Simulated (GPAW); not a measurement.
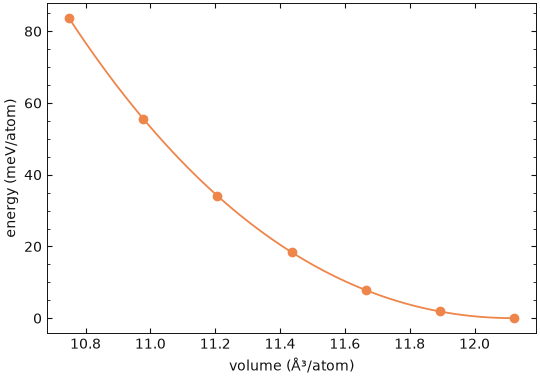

Plotted: energy against volume for Cu, space group P6_3/mmc (No. 194).

The given structure:
```yaml
crystal:
  lattice:
    - [2.53410, 0.00000, 0.00000]
    - [-1.26705, 2.19459, 0.00000]
    - [0.00000, 0.00000, 4.11257]
  atoms:
    - { symbol: Cu, position: [0.66667, 0.33333, 0.75000] }
    - { symbol: Cu, position: [0.33333, 0.66667, 0.25000] }
```

Calculation (GPAW 26.7.0): PAW DFT in plane waves, on a grid or in atomic orbitals, no spin polarisation; energies at scaled volumes of the given cell, shape and fractions fixed, counted from the fit's minimum, third-order Birch-Murnaghan fit. Level: PBE.

k mesh 12×12×7; occupations Fermi–Dirac; smearing width 0.05 eV; potentials GPAW PAW data sets (gpaw data 1.2.1); wave cutoff 600 eV; program settings basis pw.

From this curve and the settings, what does the calculation give for the pressure at the same points?

The pressure falls from 21.79 GPa at volume 10.75 Å³/atom to −0.23 GPa at 12.12 Å³/atom, and changes sign near 12.10 Å³/atom.

| volume (Å³/atom) | pressure (GPa) |
| --- | --- |
| 10.75 | 21.79 |
| 10.98 | 16.99 |
| 11.21 | 12.71 |
| 11.44 | 8.90 |
| 11.66 | 5.50 |
| 11.89 | 2.47 |
| 12.12 | −0.23 |

Note: the fit and the printed pressures don't fully agree, or the minimum lies near the end of the range; shape and atomic fractions are frozen while scaling, which makes layered, chain and framework solids too stiff.

Time and hardware: the PBE equation of state behind this (2 atoms in its input) took 2.4 min (wall time) on one thread of Intel Xeon Platinum 8488C (Sapphire Rapids). The host was shared, so the time is rough.
